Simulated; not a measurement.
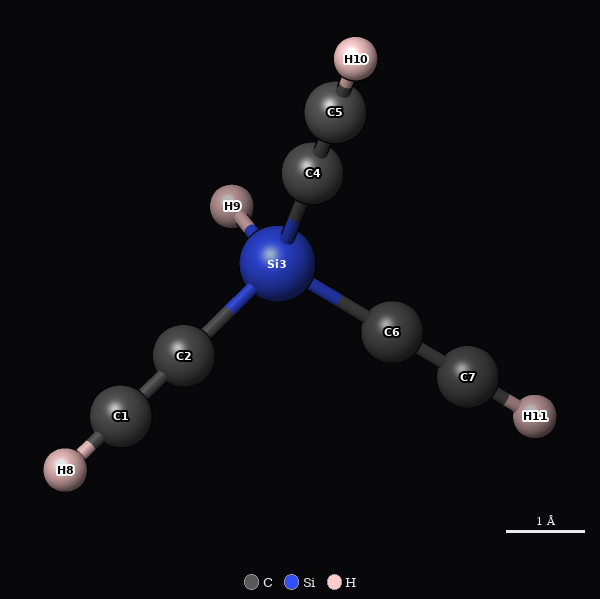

**Figure 1.** The input geometry (ball-and-stick view, seen at a tilt; atoms are numbered from 1 in the order of the input). Bond lengths as drawn: C–C 1.21 Å, C–H 1.07 Å, C–Si 1.82 Å and H–Si 1.48 Å.

## Run report: C6H4Si, molecular dynamics (part 1 of 2)

- system: C6H4Si, SMILES C#C[SiH](C#C)C#C
- method: RKS revPBE-d4/def2-SVP

The geometry comes from this level: PBE0-D4/def2-TZVP. Figures and captions count atoms from 1; the log counts them from 0 in places.

Input file:
```yaml
crystal:
  periodic: [false, false, false]
  atoms:
    - {symbol: C, position_ang: [0.910071, -2.397972, 1.318472]}
    - {symbol: C, position_ang: [0.466223, -1.323469, 1.000797]}
    - {symbol: Si, position_ang: [-0.209005, 0.303231, 0.547072]}
    - {symbol: C, position_ang: [1.089977, 1.303130, -0.240829]}
    - {symbol: C, position_ang: [1.948877, 1.977754, -0.750386]}
    - {symbol: C, position_ang: [-1.595375, 0.085906, -0.609949]}
    - {symbol: C, position_ang: [-2.524668, -0.049678, -1.365269]}
    - {symbol: H, position_ang: [1.303523, -3.349169, 1.595923]}
    - {symbol: H, position_ang: [-0.688895, 0.992588, 1.764493]}
    - {symbol: H, position_ang: [2.709029, 2.571973, -1.203846]}
    - {symbol: H, position_ang: [-3.344456, -0.171294, -2.035876]}
basis:
  gaussian: {orbitals: def2-SVP}
hamiltonian: {xc: {name: revPBE}, dispersion: d4}
md: {timestep: 0.5 fs, n_steps: 50, ensemble: nve, temperature: 1000, initial_velocities: maxwell_boltzmann, seed: 574}
```

Hardware: 4 threads of Arm Neoverse N1, 15 GiB of memory available, shared host.

Launch command:
```bash
dft run in.yaml --threads 4 --pin off --events-out ev --progress --plain --max-ram 10444MiB
```

What the program printed:
```
Functional definition: revPBE
  name "revPBE"
  cite "Zhang & Yang, Phys. Rev. Lett. 80, 890 (1998) doi:10.1103/PhysRevLett.80.890"
  cite "Perdew, Burke & Ernzerhof, Phys. Rev. Lett. 77, 3865 (1996) doi:10.1103/PhysRevLett.77.3865"
  parameter kappa = 1.245
  parameter beta = 0.06672455060314922
  exchange = pbe_x(kappa = kappa, mu = beta*pi^2/3)
  correlation = pbe_c(beta = beta)
1376 factors; their error is unknown
mean field evaluation 1: about -14136.0710 eV, gradient 6.7e1 eV
mean field evaluation 2: about -14128.8359 eV, gradient 8.5e1 eV
mean field evaluation 4: about -14148.5345 eV, gradient 1.4e1 eV
mean field evaluation 8: about -14149.0164 eV, gradient 2.3e-1 eV
mean field evaluation 16: about -14148.9572 eV, gradient 1.7e-4 eV
mean field -14148.95719467 eV, -519.9645863965 hartree, gradient 7.7e-5 eV, S^2 0.000000; 0 other end points of the search recorded, 0 dependent functions left out
the calculation of the forces begins
reference -14148.95724380 eV, -519.9645882019 hartree; 27, 27 occupied and 95, 95 virtual orbitals, 1376 factors
md step     0: t =     0.00 fs  T =  1000.0 K  F+E_penalty+E_count = -14149.74235809 eV  E_kin = 1.163340 eV  conserved = -14148.57901810 eV  (29 SCF iters)
these checks for a lower state are left out or cut short: starts, cluster_reference, orbital_swaps, neighbouring_geometries, increment
1376 factors; their error is unknown
mean field -14148.96103230 eV, -519.9647274269 hartree, gradient 1.2e-5 eV, S^2 0.000000; 0 other end points of the search recorded, 0 dependent functions left out
the calculation of the forces begins
reference -14148.96108146 eV, -519.9647292336 hartree; 27, 27 occupied and 95, 95 virtual orbitals, 1376 factors
md step     1: t =     0.50 fs  T =  1003.2 K  F+E_penalty+E_count = -14149.74601111 eV  E_kin = 1.167095 eV  conserved = -14148.57891658 eV  (32 SCF iters, 3 dispersion substeps)
[... from here on the SCF iterations and repeated set-up lines of each step are left out, up to the last step ...]
md step     2: t =     1.00 fs  T =   989.3 K  F+E_penalty+E_count = -14149.72915244 eV  E_kin = 1.150924 eV  conserved = -14148.57822810 eV  (32 SCF iters, 3 dispersion substeps)
md step     3: t =     1.50 fs  T =   967.0 K  F+E_penalty+E_count = -14149.70237911 eV  E_kin = 1.124979 eV  conserved = -14148.57740014 eV  (32 SCF iters, 3 dispersion substeps)
md step     4: t =     2.00 fs  T =   946.7 K  F+E_penalty+E_count = -14149.67827872 eV  E_kin = 1.101295 eV  conserved = -14148.57698416 eV  (32 SCF iters, 3 dispersion substeps)
md step     5: t =     2.50 fs  T =   933.6 K  F+E_penalty+E_count = -14149.66328333 eV  E_kin = 1.086072 eV  conserved = -14148.57721130 eV  (31 SCF iters, 3 dispersion substeps)
md step     6: t =     3.00 fs  T =   925.2 K  F+E_penalty+E_count = -14149.65418964 eV  E_kin = 1.076350 eV  conserved = -14148.57784012 eV  (33 SCF iters, 3 dispersion substeps)
md step     7: t =     3.50 fs  T =   913.8 K  F+E_penalty+E_count = -14149.64151910 eV  E_kin = 1.063093 eV  conserved = -14148.57842605 eV  (33 SCF iters, 3 dispersion substeps)
md step     8: t =     4.00 fs  T =   891.7 K  F+E_penalty+E_count = -14149.61603969 eV  E_kin = 1.037368 eV  conserved = -14148.57867214 eV  (33 SCF iters, 3 dispersion substeps)
md step     9: t =     4.50 fs  T =   855.2 K  F+E_penalty+E_count = -14149.57339172 eV  E_kin = 0.994847 eV  conserved = -14148.57854431 eV  (33 SCF iters, 3 dispersion substeps)
md step    10: t =     5.00 fs  T =   805.3 K  F+E_penalty+E_count = -14149.51494868 eV  E_kin = 0.936788 eV  conserved = -14148.57816046 eV  (32 SCF iters, 3 dispersion substeps)
md step    11: t =     5.50 fs  T =   746.6 K  F+E_penalty+E_count = -14149.44626207 eV  E_kin = 0.868607 eV  conserved = -14148.57765513 eV  (32 SCF iters, 3 dispersion substeps)
md step    12: t =     6.00 fs  T =   685.9 K  F+E_penalty+E_count = -14149.37505442 eV  E_kin = 0.797935 eV  conserved = -14148.57711916 eV  (32 SCF iters, 3 dispersion substeps)
md step    13: t =     6.50 fs  T =   630.2 K  F+E_penalty+E_count = -14149.30971687 eV  E_kin = 0.733101 eV  conserved = -14148.57661570 eV  (32 SCF iters, 3 dispersion substeps)
md step    14: t =     7.00 fs  T =   586.2 K  F+E_penalty+E_count = -14149.25816939 eV  E_kin = 0.681947 eV  conserved = -14148.57622283 eV  (32 SCF iters, 3 dispersion substeps)
md step    15: t =     7.50 fs  T =   559.1 K  F+E_penalty+E_count = -14149.22652682 eV  E_kin = 0.650476 eV  conserved = -14148.57605101 eV  (32 SCF iters, 3 dispersion substeps)
md step    16: t =     8.00 fs  T =   551.1 K  F+E_penalty+E_count = -14149.21734361 eV  E_kin = 0.641131 eV  conserved = -14148.57621306 eV  (32 SCF iters, 3 dispersion substeps)
md step    17: t =     8.50 fs  T =   559.8 K  F+E_penalty+E_count = -14149.22794018 eV  E_kin = 0.651191 eV  conserved = -14148.57674932 eV  (33 SCF iters, 3 dispersion substeps)
md step    18: t =     9.00 fs  T =   577.9 K  F+E_penalty+E_count = -14149.24990837 eV  E_kin = 0.672347 eV  conserved = -14148.57756187 eV  (32 SCF iters, 3 dispersion substeps)
md step    19: t =     9.50 fs  T =   595.1 K  F+E_penalty+E_count = -14149.27076258 eV  E_kin = 0.692359 eV  conserved = -14148.57840339 eV  (33 SCF iters, 3 dispersion substeps)
md step    20: t =    10.00 fs  T =   600.8 K  F+E_penalty+E_count = -14149.27783805 eV  E_kin = 0.698893 eV  conserved = -14148.57894483 eV  (34 SCF iters, 3 dispersion substeps)
md step    21: t =    10.50 fs  T =   588.3 K  F+E_penalty+E_count = -14149.26333265 eV  E_kin = 0.684417 eV  conserved = -14148.57891600 eV  (34 SCF iters, 3 dispersion substeps)
md step    22: t =    11.00 fs  T =   558.8 K  F+E_penalty+E_count = -14149.22830154 eV  E_kin = 0.650024 eV  conserved = -14148.57827778 eV  (32 SCF iters, 3 dispersion substeps)
md step    23: t =    11.50 fs  T =   520.6 K  F+E_penalty+E_count = -14149.18299251 eV  E_kin = 0.605661 eV  conserved = -14148.57733115 eV  (32 SCF iters, 3 dispersion substeps)
md step    24: t =    12.00 fs  T =   486.1 K  F+E_penalty+E_count = -14149.14211216 eV  E_kin = 0.565518 eV  conserved = -14148.57659458 eV  (31 SCF iters, 3 dispersion substeps)
md step    25: t =    12.50 fs  T =   464.7 K  F+E_penalty+E_count = -14149.11703852 eV  E_kin = 0.540593 eV  conserved = -14148.57644581 eV  (31 SCF iters, 3 dispersion substeps)
md step    26: t =    13.00 fs  T =   458.5 K  F+E_penalty+E_count = -14149.11020541 eV  E_kin = 0.533366 eV  conserved = -14148.57683941 eV  (33 SCF iters, 3 dispersion substeps)
md step    27: t =    13.50 fs  T =   462.7 K  F+E_penalty+E_count = -14149.11566947 eV  E_kin = 0.538266 eV  conserved = -14148.57740361 eV  (32 SCF iters, 3 dispersion substeps)
md step    28: t =    14.00 fs  T =   470.0 K  F+E_penalty+E_count = -14149.12454002 eV  E_kin = 0.546757 eV  conserved = -14148.57778337 eV  (32 SCF iters, 3 dispersion substeps)
md step    29: t =    14.50 fs  T =   475.0 K  F+E_penalty+E_count = -14149.13041780 eV  E_kin = 0.552564 eV  conserved = -14148.57785355 eV  (31 SCF iters, 3 dispersion substeps)
md step    30: t =    15.00 fs  T =   476.1 K  F+E_penalty+E_count = -14149.13160112 eV  E_kin = 0.553922 eV  conserved = -14148.57767882 eV  (32 SCF iters, 3 dispersion substeps)
md step    31: t =    15.50 fs  T =   475.4 K  F+E_penalty+E_count = -14149.13038206 eV  E_kin = 0.553007 eV  conserved = -14148.57737514 eV  (32 SCF iters, 3 dispersion substeps)
md step    32: t =    16.00 fs  T =   476.5 K  F+E_penalty+E_count = -14149.13134296 eV  E_kin = 0.554311 eV  conserved = -14148.57703204 eV  (32 SCF iters, 3 dispersion substeps)
md step    33: t =    16.50 fs  T =   484.1 K  F+E_penalty+E_count = -14149.13984862 eV  E_kin = 0.563122 eV  conserved = -14148.57672644 eV  (32 SCF iters, 3 dispersion substeps)
md step    34: t =    17.00 fs  T =   502.1 K  F+E_penalty+E_count = -14149.16065873 eV  E_kin = 0.584094 eV  conserved = -14148.57656455 eV  (32 SCF iters, 3 dispersion substeps)
md step    35: t =    17.50 fs  T =   532.5 K  F+E_penalty+E_count = -14149.19615268 eV  E_kin = 0.619473 eV  conserved = -14148.57667971 eV  (32 SCF iters, 3 dispersion substeps)
md step    36: t =    18.00 fs  T =   573.5 K  F+E_penalty+E_count = -14149.24430322 eV  E_kin = 0.667150 eV  conserved = -14148.57715275 eV  (31 SCF iters, 3 dispersion substeps)
md step    37: t =    18.50 fs  T =   618.6 K  F+E_penalty+E_count = -14149.29756213 eV  E_kin = 0.719644 eV  conserved = -14148.57791788 eV  (32 SCF iters, 3 dispersion substeps)
md step    38: t =    19.00 fs  T =   657.8 K  F+E_penalty+E_count = -14149.34401284 eV  E_kin = 0.765275 eV  conserved = -14148.57873832 eV  (31 SCF iters, 3 dispersion substeps)
md step    39: t =    19.50 fs  T =   680.6 K  F+E_penalty+E_count = -14149.37108934 eV  E_kin = 0.791801 eV  conserved = -14148.57928808 eV  (32 SCF iters, 3 dispersion substeps)
md step    40: t =    20.00 fs  T =   680.2 K  F+E_penalty+E_count = -14149.37060425 eV  E_kin = 0.791313 eV  conserved = -14148.57929114 eV  (32 SCF iters, 3 dispersion substeps)
md step    41: t =    20.50 fs  T =   656.9 K  F+E_penalty+E_count = -14149.34290080 eV  E_kin = 0.764230 eV  conserved = -14148.57867031 eV  (32 SCF iters, 3 dispersion substeps)
md step    42: t =    21.00 fs  T =   619.1 K  F+E_penalty+E_count = -14149.29789701 eV  E_kin = 0.720262 eV  conserved = -14148.57763522 eV  (32 SCF iters, 3 dispersion substeps)
md step    43: t =    21.50 fs  T =   580.3 K  F+E_penalty+E_count = -14149.25174218 eV  E_kin = 0.675107 eV  conserved = -14148.57663525 eV  (32 SCF iters, 3 dispersion substeps)
md step    44: t =    22.00 fs  T =   553.4 K  F+E_penalty+E_count = -14149.21996787 eV  E_kin = 0.643849 eV  conserved = -14148.57611929 eV  (32 SCF iters, 3 dispersion substeps)
md step    45: t =    22.50 fs  T =   545.4 K  F+E_penalty+E_count = -14149.21075120 eV  E_kin = 0.634508 eV  conserved = -14148.57624329 eV  (31 SCF iters, 3 dispersion substeps)
md step    46: t =    23.00 fs  T =   555.0 K  F+E_penalty+E_count = -14149.22250121 eV  E_kin = 0.645703 eV  conserved = -14148.57679790 eV  (31 SCF iters, 3 dispersion substeps)
md step    47: t =    23.50 fs  T =   575.4 K  F+E_penalty+E_count = -14149.24681500 eV  E_kin = 0.669391 eV  conserved = -14148.57742414 eV  (32 SCF iters, 3 dispersion substeps)
md step    48: t =    24.00 fs  T =   598.2 K  F+E_penalty+E_count = -14149.27380063 eV  E_kin = 0.695928 eV  conserved = -14148.57787253 eV  (32 SCF iters, 3 dispersion substeps)
md step    49: t =    24.50 fs  T =   617.1 K  F+E_penalty+E_count = -14149.29599621 eV  E_kin = 0.717911 eV  conserved = -14148.57808564 eV  (31 SCF iters, 3 dispersion substeps)
these checks for a lower state are left out or cut short: starts, cluster_reference, orbital_swaps, neighbouring_geometries, increment
1376 factors; their error is unknown
mean field -14148.55196520 eV, -519.9496944880 hartree, gradient 2.1e-5 eV, S^2 0.000000; 0 other end points of the search recorded, 0 dependent functions left out
the calculation of the forces begins
reference -14148.55201483 eV, -519.9496963120 hartree; 27, 27 occupied and 95, 95 virtual orbitals, 1376 factors
1376 factors; their error is unknown
mean field evaluation 416: about -14128.3573 eV, gradient 8.4e1 eV
mean field -14148.55196520 eV, -519.9496944880 hartree, gradient 2.0e-5 eV, S^2 0.000000; 1 other end points of the search recorded, 0 dependent functions left out
the calculation of the forces begins
reference -14148.55201483 eV, -519.9496963120 hartree; 27, 27 occupied and 95, 95 virtual orbitals, 1376 factors
md step    50: t =    25.00 fs  T =   628.7 K  F+E_penalty+E_count = -14149.30951289 eV  E_kin = 0.731394 eV  conserved = -14148.57811875 eV  (30 SCF iters, 3 dispersion substeps)
```

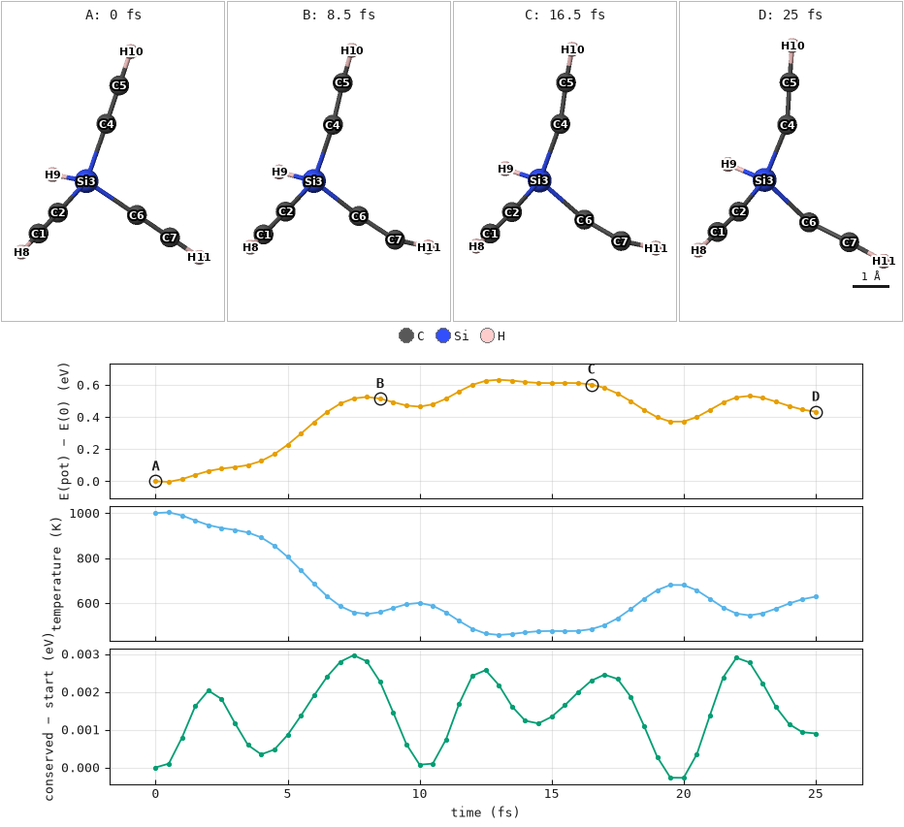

**Figure 2.** Frames of the molecular dynamics (ball-and-stick, seen at a tilt) above the curves, on which the letters mark them. The trajectory kept here has 51 frames over 25 fs. The temperature starts at 1000 K, ranges from 458 to 1003 K and averages 555 K over the second half. The potential energy ends 0.433 eV above its first value. The conserved quantity stays within 0.0032 eV. After an unweighted best fit of the last frame on the first, the root-mean-square displacement is 0.25 Å, and C6 has moved furthest (0.48 Å).

```
Total energy: -14149.30956252 eV, -519.9775356763 hartree
Atom 0 at     0.991432    -2.377558     1.264657 Å, force    -0.484751     0.988230    -0.304413 eV/Å
Atom 1 at     0.480447    -1.285219     0.903962 Å, force     0.535444    -1.629622     0.954026 eV/Å
Atom 2 at    -0.259725     0.397739     0.543536 Å, force     0.079400    -0.789148    -0.594237 eV/Å
Atom 3 at     1.167015     1.213598    -0.375623 Å, force     0.927880     1.512443    -0.040449 eV/Å
Atom 4 at     2.159980     1.953994    -0.599952 Å, force    -1.381761    -1.063375     0.209083 eV/Å
Atom 5 at    -1.900509     0.075323    -0.393964 Å, force     0.070096    -0.243637    -2.276375 eV/Å
Atom 6 at    -2.552447    -0.202232    -1.446738 Å, force     0.692329     0.398864     1.582085 eV/Å
Atom 7 at     1.444099    -3.351531     1.592096 Å, force    -0.529171     1.166038    -0.455745 eV/Å
Atom 8 at    -0.498393     1.220631     1.782322 Å, force    -0.044567    -0.182812    -0.133074 eV/Å
Atom 9 at     3.035035     2.584808    -0.819187 Å, force    -0.476857    -0.416073     0.060873 eV/Å
Atom 10 at    -3.193852    -0.448203    -2.330121 Å, force     0.611956     0.259091     0.998226 eV/Å
Dipole moment:     0.081930    -0.005029    -0.098339 e Å
```

Trajectory as extended XYZ (Å, eV, eV/Å), 19 of the 51 frames kept, from step=0 to step=50:
```
11
Properties=species:S:1:pos:R:3:forces:R:3 step=0 time_fs=0.0 energy=-14149.74236 temperature=1000.0
C     0.9101   -2.3980    1.3185    0.7122  -1.7222   0.5028
C     0.4662   -1.3235    1.0008   -0.7603   1.8351  -0.5270
Si   -0.2090    0.3032    0.5471   -0.0262   0.0375   0.0664
C     1.0900    1.3031   -0.2408   -1.4660  -1.1401   0.8798
C     1.9489    1.9778   -0.7504    1.3764   1.0766  -0.8204
C    -1.5954    0.0859   -0.6099    1.5755   0.2378   1.2978
C    -2.5247   -0.0497   -1.3653   -1.4849  -0.2200  -1.2137
H     1.3035   -3.3492    1.5959    0.2352  -0.5690   0.1664
H    -0.6889    0.9926    1.7645   -0.1260   0.1811   0.3197
H     2.7090    2.5720   -1.2038    0.4548   0.3559  -0.2709
H    -3.3445   -0.1713   -2.0359   -0.4908  -0.0727  -0.4009
11
Properties=species:S:1:pos:R:3:forces:R:3 step=3 time_fs=1.5 energy=-14149.70238 temperature=967.0
C     0.9132   -2.4092    1.3251   -0.6113   1.5800  -0.5107
C     0.4728   -1.3201    0.9881   -0.2958   0.4225  -0.0051
Si   -0.2228    0.3128    0.5396    0.3225  -0.1258   0.5882
C     1.0940    1.2859   -0.2468   -0.3285  -0.0827   0.1463
C     1.9639    1.9858   -0.7414    0.8724   0.5220  -0.5135
C    -1.6079    0.0898   -0.5876    1.6152   0.2010   1.3126
C    -2.5152   -0.0678   -1.3593   -2.8566  -0.1792  -2.4707
H     1.3400   -3.3144    1.5521    0.9651  -2.2475   0.6402
H    -0.7000    1.0153    1.7631   -0.0333   0.0866   0.1846
H     2.7635    2.5633   -1.2016   -0.1909  -0.0694   0.1143
H    -3.3446   -0.1155   -2.0844    0.5411  -0.1076   0.5140
```
